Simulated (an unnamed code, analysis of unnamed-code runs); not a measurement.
# Migration in TiO2 (I4_1/amd): H transfer from O to O, charge +1

Wanted: path and barrier of a jump of H in TiO2 (I4_1/amd) at charge +1. The case: H transfer from O to O, in a cell of 108 host atoms with 1 H put in.

Calculated with the unnamed code; plane-wave PAW DFT, PBEsol; nudged elastic band between two relaxed defect structures at fixed charge in a uniform background.

**1. Set-up**

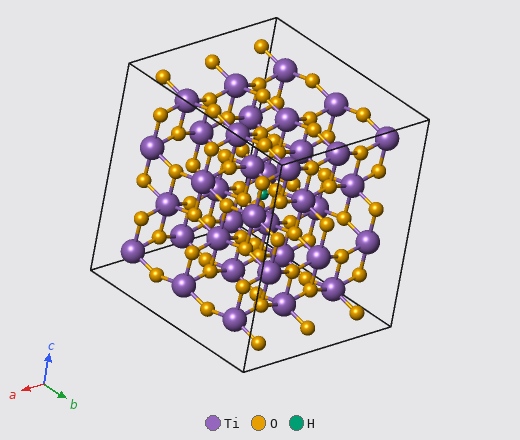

The cell as given, slightly off an axis (titanium purple, oxygen orange, hydrogen teal).

The cell holds 109 atoms: 36 Ti, 72 O and 1 H. Its edges and angles: a = 11.306 Å, b = 11.306 Å, c = 10.944 Å, α = 110.1°, β = 110.1°, γ = 90.0°. It derives from TiO2 (space group I4_1/amd). Nearest the centre at fractional (0.625, 0.375, 0.375): H109 at 0.23 Å, O42 at 1.23 Å, O51 at 1.23 Å, Ti91 at 1.52 Å, Ti50 at 1.52 Å, O59 at 2.65 Å, O95 at 2.65 Å, O88 at 2.65 Å. The cell carries charge +1.

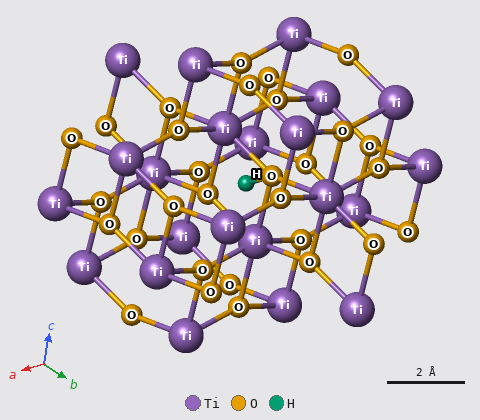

The atoms within 5 Å of the centre.

The cell's shortest repeat is 10.9 Å.

**2. Relaxation of the start point, charge +1**

A barrier is counted from a minimum, so both ends are relaxed first. Small random displacements break the symmetry of the ideal sites, so that the defect can distort if it gains by it. The charge of +1 is set by the electron count, and a uniform background keeps the cell neutral.

qp1_c108k1s.start/input.yaml reads:

```yaml
crystal:
  lattice:
    - [0.0, -11.30637963, 0.0]
    - [11.30637963, 0.0, 0.0]
    - [-3.76879321, 3.76879321, 9.55830747]
  atoms:
    - { symbol: Ti, position: [0.0, 0.0, 0.0] }
    - { symbol: Ti, position: [0.25, 0.08333333, 0.25] }
    - { symbol: O, position: [0.3191435, 0.15247684, 0.45743051] }
[... 2 atom lines left out ...]
    - { symbol: O, position: [0.26418983, 0.26418983, 0.29256949] }
[... 2 atom lines left out ...]
    - { symbol: O, position: [0.3191435, 0.15247684, 0.95743051] }
[... 4 atom lines left out ...]
    - { symbol: Ti, position: [0.25, 0.41666667, 0.25] }
    - { symbol: O, position: [0.3191435, 0.48581017, 0.45743051] }
[... 2 atom lines left out ...]
    - { symbol: O, position: [0.26418983, 0.59752316, 0.29256949] }
    - { symbol: Ti, position: [0.0, 0.33333333, 0.5] }
[... 18 atom lines left out ...]
    - { symbol: Ti, position: [0.58333333, 0.08333333, 0.25] }
    - { symbol: O, position: [0.65247684, 0.15247684, 0.45743051] }
    - { symbol: O, position: [0.40247684, 0.0691435, 0.20743051] }
    - { symbol: O, position: [0.51418983, 0.01418983, 0.04256949] }
    - { symbol: O, position: [0.59752316, 0.26418983, 0.29256949] }
[... 2 atom lines left out ...]
    - { symbol: O, position: [0.65247684, 0.15247684, 0.95743051] }
[... 3 atom lines left out ...]
    - { symbol: Ti, position: [0.33333333, 0.33333333, 0.0] }
    - { symbol: Ti, position: [0.58333333, 0.41666667, 0.25] }
    - { symbol: O, position: [0.65247684, 0.48581017, 0.45743051] }
    - { symbol: O, position: [0.40247684, 0.40247684, 0.20743051] }
    - { symbol: O, position: [0.51418983, 0.34752316, 0.04256949] }
    - { symbol: O, position: [0.59752316, 0.59752316, 0.29256949] }
    - { symbol: Ti, position: [0.33333333, 0.33333333, 0.5] }
    - { symbol: Ti, position: [0.58333333, 0.41666667, 0.75] }
[... 2 atom lines left out ...]
    - { symbol: O, position: [0.51418983, 0.34752316, 0.54256949] }
    - { symbol: O, position: [0.59752316, 0.59752316, 0.79256949] }
[... 1 atom line left out ...]
    - { symbol: Ti, position: [0.58333333, 0.75, 0.25] }
    - { symbol: O, position: [0.65247684, 0.8191435, 0.45743051] }
[... 2 atom lines left out ...]
    - { symbol: O, position: [0.59752316, 0.9308565, 0.29256949] }
[... 4 atom lines left out ...]
    - { symbol: O, position: [0.51418983, 0.6808565, 0.54256949] }
[... 2 atom lines left out ...]
    - { symbol: Ti, position: [0.91666667, 0.08333333, 0.25] }
    - { symbol: O, position: [0.98581017, 0.15247684, 0.45743051] }
    - { symbol: O, position: [0.73581017, 0.0691435, 0.20743051] }
[... 1 atom line left out ...]
    - { symbol: O, position: [0.9308565, 0.26418983, 0.29256949] }
[... 6 atom lines left out ...]
    - { symbol: Ti, position: [0.66666667, 0.33333333, 0.0] }
    - { symbol: Ti, position: [0.91666667, 0.41666667, 0.25] }
    - { symbol: O, position: [0.98581017, 0.48581017, 0.45743051] }
    - { symbol: O, position: [0.73581017, 0.40247684, 0.20743051] }
[... 1 atom line left out ...]
    - { symbol: O, position: [0.9308565, 0.59752316, 0.29256949] }
    - { symbol: Ti, position: [0.66666667, 0.33333333, 0.5] }
    - { symbol: Ti, position: [0.91666667, 0.41666667, 0.75] }
[... 1 atom line left out ...]
    - { symbol: O, position: [0.73581017, 0.40247684, 0.70743051] }
    - { symbol: O, position: [0.84752316, 0.34752316, 0.54256949] }
    - { symbol: O, position: [0.9308565, 0.59752316, 0.79256949] }
[... 6 atom lines left out ...]
    - { symbol: Ti, position: [0.66666667, 0.66666667, 0.5] }
[... 2 atom lines left out ...]
    - { symbol: O, position: [0.73581017, 0.73581017, 0.70743051] }
    - { symbol: O, position: [0.84752316, 0.6808565, 0.54256949] }
[... 1 atom line left out ...]
    - { symbol: H, position: [0.630159, 0.395859, 0.390478] }
total_charge: 1
basis:
  ecutwfc: 420
  xc_grid: 2
hamiltonian:
  xc: pbesol
kpoints:
  mp_grid: { grid: [1, 1, 1], shift: [0.25, 0.25, 0.25] }
scf:
  occupations: { method: fixed }
  max_iter: 100
output:
  forces: true
relax:
  f_tol: 0.02
  max_steps: 70
  random_displacement: { amplitude: 0.03, seed: 2819 }
```

Command:

```bash
$ dft run input.yaml --threads 32 --pin off --max-ram 84787MiB --backend cuda --events-out ev --progress --plain --runs-dir out --max-vram 78GiB
```

Numbers of over 12 decimals in the logs are rounded to 6 here.

What it wrote:

```text
[... repeated set-up lines and file paths are left out, and long positions are rounded to six places ...]
The last accepted step is kept in <dir> (removed where the run ends without a failure and the disk answers)
Engine: dft, aarch64-unknown-linux-gnu
Pseudopotentials: kind: paw
Pseudopotential: Ti, paw, valence charge 12, recommended cutoff 420 eV (normal), Ti.paw
Pseudopotential: O, paw, valence charge 6, recommended cutoff 420 eV (normal), O.paw
Pseudopotential: H, paw, valence charge 1, recommended cutoff 420 eV (normal), H.paw
Functional definition: PBEsol
  exchange = pbesol_x
  correlation = pbesol_c
[...]
Crystal: 109 atoms, lattice volume = 1221.879 Å³
Basis set: ecut = 420 eV, 23913 PW (Γ), exchange–correlation on 160×160×150 points (8 copies of the dense FFT grid, shifted against one another)
Bands: 541, of which v1, the nominal top of the filled ones, is band 432 counted from 1 (431 counted from 0)
Symmetry: 1 space group operations
k-points: 1
Non-local potential: Ti, projectors of the file, l = 0: 3, l = 1: 2, l = 2: 3, l = 3: 1
Non-local potential: O, projectors of the file, l = 0: 2, l = 1: 2, l = 2: 1
Non-local potential: H, projectors of the file, l = 0: 2, l = 1: 1
PAW form: soft (Blöchl's): semilocal exchange-correlation on the pseudo side does not see the compensation charge
PAW frozen core: Ti, regenerated for the run's functional, and the local potential with it (the file was generated under x = pbe(κ = 0.804, μ = 0.219515), c = pbe(β = 0.066725))
PAW frozen core: O, regenerated for the run's functional, and the local potential with it (the file was generated under x = pbe(κ = 0.804, μ = 0.219515), c = pbe(β = 0.066725))
PAW one-centre angular grid: Ti, 590 points (default); XC on 64 Gauss nodes
PAW one-centre angular grid: O, 110 points (default); XC on 64 Gauss nodes
PAW one-centre angular grid: H, 110 points (default); XC on 64 Gauss nodes
Initial density: superposition of atomic densities (neutral atoms scaled as one to the charged cell's electrons: chi_scale 0, normalization atom), corrected by the library's trained network
Initial wavefunctions: pseudopotential atomic-orbital guess
[...]
Functional: x = pbesol(κ = 0.804, μ = 0.123457), c = pbesol(β = 0.046)
SCF iter   1: F=—  HF=-129616.292731 eV  |F-HF|=—  |Δ(HF+E_count)|=         —  Δρ=1.57e-2  dr2=2.60e0  ethr=1.77e-3  ⟨swp⟩=3.0  Hψ=1639  notcnv=0  defer=106
preconditioner: auto → Resta (q_TF=auto, 2.575 Å⁻¹)  ε∞=8.0  [insulator: Δε(μ)=2.224 eV  Ē_g=9.618 eV  n_scr=362 (ndim 8)  ℏωp=25.5 eV  f_vac=0.101  ε∞_Penn≈8.0]
SCF iter   2: F=—  HF=-129615.829124 eV  |F-HF|=—  |Δ(HF+E_count)|=   4.64e-1  Δρ=6.87e-3  dr2=5.32e-1  ethr=3.01e-4  ⟨swp⟩=2.0  Hψ=867  notcnv=0  defer=107
[...]
SCF iter   9: F=-129615.739812 eV  HF=-129615.739811 eV  |F-HF|=7.46e-7  |Δ(HF+E_count)|=   3.20e-6  Δρ=1.25e-5  dr2=2.04e-6  ethr=1.16e-9  ⟨swp⟩=4.0  Hψ=1442  notcnv=0
SCF 1 converged in 9 iterations: F = -129615.739812 eV  dr2 = 2.04e-6
  greatest PAW one-centre occupation: 0.999 electrons in one spin orbital (limit 2), on the Ti atom at site 42 (counted from 0), in its partial waves of l = 0
relax step   1: F+E_penalty+E_count = -129615.73981158 eV  Δ(F+E_penalty+E_count) = +0.000e0 eV  max|allowed force component| = 6.342e0 eV/Å  Δτ_max = 0.0000 Å  (9 SCF iters, dr2 threshold 1.00e-5 eV, accepted)
[... the SCF cycles and remarks between the steps are left out from here to the last step ...]
relax step   2: F+E_penalty+E_count = -129617.70948434 eV  Δ(F+E_penalty+E_count) = -1.970e0 eV  max|allowed force component| = 2.821e0 eV/Å  Δτ_max = 0.1313 Å  (7 SCF iters, dr2 threshold 1.00e-4 eV, accepted)
relax step   3: F+E_penalty+E_count = -129618.09396485 eV  Δ(F+E_penalty+E_count) = -3.845e-1 eV  max|allowed force component| = 1.704e0 eV/Å  Δτ_max = 0.2000 Å  (7 SCF iters, dr2 threshold 1.00e-4 eV, accepted)
relax step   5: F+E_penalty+E_count = -129618.83233553 eV  Δ(F+E_penalty+E_count) = -1.500e-1 eV  max|allowed force component| = 9.639e-1 eV/Å  Δτ_max = 0.1653 Å  (5 SCF iters, dr2 threshold 1.00e-4 eV, accepted)
relax step   8: F+E_penalty+E_count = -129619.61419589 eV  Δ(F+E_penalty+E_count) = -3.023e-1 eV  max|allowed force component| = 7.888e-1 eV/Å  Δτ_max = 0.1925 Å  (6 SCF iters, dr2 threshold 1.00e-4 eV, accepted)
relax step  11: F+E_penalty+E_count = -129620.32802171 eV  Δ(F+E_penalty+E_count) = -1.452e-1 eV  max|allowed force component| = 2.783e-1 eV/Å  Δτ_max = 0.2000 Å  (6 SCF iters, dr2 threshold 1.00e-4 eV, accepted)
[...]
SCF 13 converged in 5 iterations: F = -129620.375646 eV  dr2 = 1.06e-5
[...]
relax step  14: F+E_penalty+E_count = -129620.37889530 eV  Δ(F+E_penalty+E_count) = -2.328e-3 eV  max|allowed force component| = 5.329e-2 eV/Å  Δτ_max = 0.0096 Å  (8 SCF iters, accepted)
[...]
SCF converged after 6 iterations
[...]
- { symbol: O, position: [0.512542, 0.346846, 0.041914] }
    - { symbol: O, position: [0.592916, 0.596216, 0.295930] }
    - { symbol: Ti, position: [0.330397, 0.332681, 0.498397] }
    - { symbol: Ti, position: [0.582255, 0.416943, 0.750508] }
    - { symbol: O, position: [0.650092, 0.485058, 0.956521] }
    - { symbol: O, position: [0.401339, 0.399460, 0.705269] }
    - { symbol: O, position: [0.513697, 0.354339, 0.539972] }
    - { symbol: O, position: [0.597128, 0.597024, 0.792414] }
    - { symbol: Ti, position: [0.330157, 0.665939, -0.001350] }
    - { symbol: Ti, position: [0.579998, 0.747844, 0.245201] }
    - { symbol: O, position: [0.650589, 0.820319, 0.457259] }
    - { symbol: O, position: [0.400328, 0.735208, 0.206217] }
    - { symbol: O, position: [0.512710, 0.679922, 0.042322] }
    - { symbol: O, position: [0.596205, 0.929902, 0.291271] }
    - { symbol: Ti, position: [0.330458, 0.665491, 0.498515] }
    - { symbol: Ti, position: [0.582417, 0.749408, 0.751050] }
    - { symbol: O, position: [0.649980, 0.818471, 0.957185] }
    - { symbol: O, position: [0.401398, 0.736285, 0.705329] }
    - { symbol: O, position: [0.513715, 0.671738, 0.540186] }
    - { symbol: O, position: [0.596058, 0.930274, 0.792031] }
    - { symbol: Ti, position: [0.665902, -0.000224, -0.000958] }
    - { symbol: Ti, position: [0.915490, 0.082514, 0.249272] }
    - { symbol: O, position: [0.985168, 0.151486, 0.456629] }
    - { symbol: O, position: [0.734095, 0.071102, 0.207037] }
    - { symbol: O, position: [0.845771, 0.012836, 0.041724] }
    - { symbol: O, position: [0.931119, 0.263802, 0.292281] }
    - { symbol: Ti, position: [0.666245, -0.000109, 0.501022] }
    - { symbol: Ti, position: [0.916244, 0.082371, 0.749522] }
    - { symbol: O, position: [0.983898, 0.151905, 0.957229] }
    - { symbol: O, position: [0.734783, 0.068330, 0.706756] }
    - { symbol: O, position: [0.846082, 0.013343, 0.541595] }
    - { symbol: O, position: [0.930690, 0.263181, 0.792239] }
    - { symbol: Ti, position: [0.667379, 0.331950, -0.001970] }
    - { symbol: Ti, position: [0.915272, 0.416022, 0.249600] }
    - { symbol: O, position: [0.975072, 0.485298, 0.457254] }
    - { symbol: O, position: [0.734426, 0.401608, 0.206185] }
    - { symbol: O, position: [0.845852, 0.347127, 0.041127] }
    - { symbol: O, position: [0.931401, 0.596810, 0.292388] }
    - { symbol: Ti, position: [0.663502, 0.323060, 0.502278] }
    - { symbol: Ti, position: [0.916568, 0.415682, 0.750175] }
    - { symbol: O, position: [0.984315, 0.485258, 0.956734] }
    - { symbol: O, position: [0.734377, 0.398496, 0.707789] }
    - { symbol: O, position: [0.846675, 0.343004, 0.542868] }
    - { symbol: O, position: [0.927199, 0.596285, 0.790126] }
    - { symbol: Ti, position: [0.666302, 0.666139, 8.899665834436307e-6] }
    - { symbol: Ti, position: [0.915875, 0.749220, 0.249430] }
    - { symbol: O, position: [0.985426, 0.818676, 0.456639] }
    - { symbol: O, position: [0.734295, 0.732491, 0.207316] }
    - { symbol: O, position: [0.845786, 0.680393, 0.041701] }
    - { symbol: O, position: [0.927871, 0.929918, 0.291314] }
    - { symbol: Ti, position: [0.663474, 0.677624, 0.502539] }
    - { symbol: Ti, position: [0.916619, 0.750321, 0.750199] }
    - { symbol: O, position: [0.984394, 0.818410, 0.956693] }
    - { symbol: O, position: [0.734364, 0.739119, 0.707928] }
    - { symbol: O, position: [0.846710, 0.684854, 0.542928] }
    - { symbol: O, position: [0.930840, 0.930709, 0.792300] }
    - { symbol: H, position: [0.774979, 0.491928, 0.476836] }
```

Elapsed: 13 s, on 1 × NVIDIA GB200 with 32 threads of Arm Neoverse V2, shared host; peak memory 1.4 GiB; 53 s of CPU time.

Relaxation path:

```tsv
step	energy less that of the first step (eV)	largest force component (eV/Å)
1	0.0000	6.3420
2	-1.9697	2.8215
3	-2.3542	1.7037
4	-2.9425	1.0183
5	-3.0925	0.9639
6	-3.3357	0.9530
7	-3.5721	0.7450
8	-3.8744	0.7888
9	-4.2057	0.6897
10	-4.4430	0.5283
11	-4.5882	0.2783
12	-4.6368	0.2068
13	-4.6358	0.3094
14	-4.6391	0.0533
15	-4.6393	0.0057
```

Relaxation step 13 was tried and not accepted.

The atoms that moved most (Å, from the sites as typed, ahead of the random displacement):

```tsv
atom	dx	dy	dz	length
H109	0.759	-1.312	0.825	1.726
O51	-0.006	-0.330	0.069	0.337
Ti91	-0.126	0.044	0.021	0.136
Ti103	0.113	0.045	0.024	0.124
O87	-0.007	0.120	-0.002	0.121
Ti50	-0.007	0.031	-0.100	0.105
O71	-0.096	-0.004	-0.023	0.099
O59	0.085	-0.005	-0.025	0.089
```

Neighbours of H109 at the end:

```tsv
atom	distance (Å)
O51	0.989
O107	2.109
O95	2.109
O87	2.344
Ti103	2.432
Ti91	2.433
Ti50	2.636
O88	2.647
```

Read from the output:

```yaml
free_energy: -129620.3791 eV
r_m_s_move_of_the_farther_half_of_the_atoms: 0.01180 Å
largest_move_from_the_ideal_geometry_of_this_structure_a_common_shift_of_the_far_atoms_taken_out: 1.743 Å
```

The relaxation gained 4.639 eV and ended with a largest force component of 0.0057 eV/Å.

**3. Relaxation of the end point, charge +1**

The end point is relaxed in the same cell and settings, so that the two energies compare. Atoms more than 3.2 Å from the middle of the hop start where the first relaxation left them, the nearer ones on or close to their ideal places, with small random displacements.

qp1_c108k1s.end/input.yaml reads:

```yaml
crystal:
  lattice:
    - [0.0, -11.30637963, 0.0]
    - [11.30637963, 0.0, 0.0]
    - [-3.76879321, 3.76879321, 9.55830747]
  atoms:
    - { symbol: Ti, position: [-0.0001585, 0.00048079, 0.00046365] }
    - { symbol: Ti, position: [0.24991637, 0.0834197, 0.25037369] }
[... 36 atom lines left out ...]
    - { symbol: O, position: [0.65247684, 0.15247684, 0.45743051] }
[... 2 atom lines left out ...]
    - { symbol: O, position: [0.59752316, 0.26418983, 0.29256949] }
[... 7 atom lines left out ...]
    - { symbol: Ti, position: [0.58333333, 0.41666667, 0.25] }
    - { symbol: O, position: [0.65247684, 0.48581017, 0.45743051] }
    - { symbol: O, position: [0.40247684, 0.40247684, 0.20743051] }
[... 1 atom line left out ...]
    - { symbol: O, position: [0.59752316, 0.59752316, 0.29256949] }
[... 4 atom lines left out ...]
    - { symbol: O, position: [0.51418983, 0.34752316, 0.54256949] }
[... 28 atom lines left out ...]
    - { symbol: O, position: [0.73581017, 0.40247684, 0.20743051] }
[... 2 atom lines left out ...]
    - { symbol: Ti, position: [0.66666667, 0.33333333, 0.5] }
[... 3 atom lines left out ...]
    - { symbol: O, position: [0.84752316, 0.34752316, 0.54256949] }
[... 7 atom lines left out ...]
    - { symbol: Ti, position: [0.66666667, 0.66666667, 0.5] }
[... 5 atom lines left out ...]
    - { symbol: H, position: [0.619841, 0.354141, 0.359522] }
total_charge: 1
basis:
  ecutwfc: 420
  xc_grid: 2
hamiltonian:
  xc: pbesol
kpoints:
  mp_grid: { grid: [1, 1, 1], shift: [0.25, 0.25, 0.25] }
scf:
  occupations: { method: fixed }
  max_iter: 100
output:
  forces: true
relax:
  f_tol: 0.02
  max_steps: 70
  random_displacement: { amplitude: 0.01, seed: 2819 }
```

What it wrote:

```text
[...]
Crystal: 109 atoms, lattice volume = 1221.879 Å³
Basis set: ecut = 420 eV, 23913 PW (Γ), exchange–correlation on 160×160×150 points (8 copies of the dense FFT grid, shifted against one another)
Bands: 541, of which v1, the nominal top of the filled ones, is band 432 counted from 1 (431 counted from 0)
Symmetry: 1 space group operations
k-points: 1
[...]
SCF iter   1: F=—  HF=-129616.677596 eV  |F-HF|=—  |Δ(HF+E_count)|=         —  Δρ=1.57e-2  dr2=2.59e0  ethr=1.77e-3  ⟨swp⟩=3.0  Hψ=1642  notcnv=0  defer=104
[...]
SCF iter   2: F=—  HF=-129616.215386 eV  |F-HF|=—  |Δ(HF+E_count)|=   4.62e-1  Δρ=6.85e-3  dr2=5.26e-1  ethr=3.00e-4  ⟨swp⟩=2.0  Hψ=869  notcnv=0  defer=106
[...]
SCF iter   9: F=-129616.126532 eV  HF=-129616.126531 eV  |F-HF|=7.80e-7  |Δ(HF+E_count)|=   3.46e-6  Δρ=1.18e-5  dr2=1.87e-6  ethr=1.16e-9  ⟨swp⟩=4.0  Hψ=1413  notcnv=0
[...]
- { symbol: O, position: [0.512015, 0.348471, 0.542630] }
    - { symbol: O, position: [0.596065, 0.598262, 0.792702] }
    - { symbol: Ti, position: [0.331826, 0.668034, 0.000763] }
    - { symbol: Ti, position: [0.582195, 0.750423, 0.249148] }
    - { symbol: O, position: [0.651753, 0.820409, 0.458901] }
    - { symbol: O, position: [0.401920, 0.736721, 0.208112] }
[...]
- { symbol: Ti, position: [0.331716, 0.667700, 0.500531] }
    - { symbol: Ti, position: [0.580850, 0.750761, 0.750724] }
[...]
- { symbol: Ti, position: [0.666332, 1.2698743305592369e-5, 9.475034620482577e-5] }
    - { symbol: Ti, position: [0.915549, 0.083100, 0.250623] }
[...]
- { symbol: Ti, position: [0.666485, 0.668109, 0.000886] }
    - { symbol: Ti, position: [0.916307, 0.751015, 0.251151] }
[...]
- { symbol: Ti, position: [0.666745, 0.669240, 0.505072] }
    - { symbol: Ti, position: [0.916737, 0.750860, 0.751415] }
    - { symbol: O, position: [0.985121, 0.820248, 0.958328] }
    - { symbol: O, position: [0.734538, 0.736303, 0.707917] }
    - { symbol: O, position: [0.846060, 0.679158, 0.543063] }
    - { symbol: O, position: [0.929185, 0.931778, 0.793106] }
    - { symbol: H, position: [0.706973, 0.258385, 0.273032] }
[key lines of the parts left out:]
SCF converged after 7 iterations
```

It took 16 s on 1 × NVIDIA GB200 with 32 threads; peak memory 1.3 GiB; 65 s of CPU time.

Step by step:

```tsv
step	energy less that of the first step (eV)	largest force component (eV/Å)
1	0.0000	7.5636
2	-1.7108	3.4729
3	-1.5615	1.9560
4	-2.2854	0.9654
5	-2.4640	0.3639
6	-2.5465	0.5032
7	-2.6533	0.7261
8	-2.7611	0.9050
9	-2.9886	0.7117
10	-3.1974	1.0116
11	-3.5669	0.9919
12	-3.8592	0.9051
13	-4.0967	0.4384
14	-4.2217	0.3682
15	-4.2494	0.1478
16	-4.2512	0.2321
17	-4.2531	0.0512
18	-4.2536	0.0071
```

Relaxation step 3 was tried and not accepted.

The atoms that moved most (Å, from the sites as typed, ahead of the random displacement):

```tsv
atom	dx	dy	dz	length
H109	-0.757	-1.311	-0.827	1.725
O42	0.007	-0.329	-0.070	0.336
Ti50	0.127	0.046	-0.022	0.137
O78	0.005	0.134	-0.003	0.134
Ti38	-0.112	0.045	-0.022	0.123
O87	0.005	-0.112	-0.003	0.112
O71	0.097	0.036	0.024	0.106
O40	0.101	-0.009	0.029	0.106
```

Neighbours of H109 at the end:

```tsv
atom	distance (Å)
O42	0.990
O76	2.107
O88	2.107
O78	2.347
Ti38	2.432
Ti50	2.432
Ti91	2.637
O95	2.649
```

Numbers from this step:

```
free energy                                                                                       : -129620.3801 eV
r.m.s. move of the farther half of the atoms                                                      : 0.01152 Å
largest move from the ideal geometry of this structure, a common shift of the far atoms taken out : 1.744 Å
```

The relaxation gained 4.254 eV and ended with a largest force component of 0.0071 eV/Å. The end lies within 1 meV of the start.

(Continued in part 2 of 3.)

[Logs are printed without paths, hosts, clocks, repeated set-up lines and the standing remarks that a program may print on its own settings, such as how far it seeks lower states.]

[Hosts, paths, dates, database ids (printed as entryN), source tags and the programs' standing remarks are cut or masked in the printed files.]
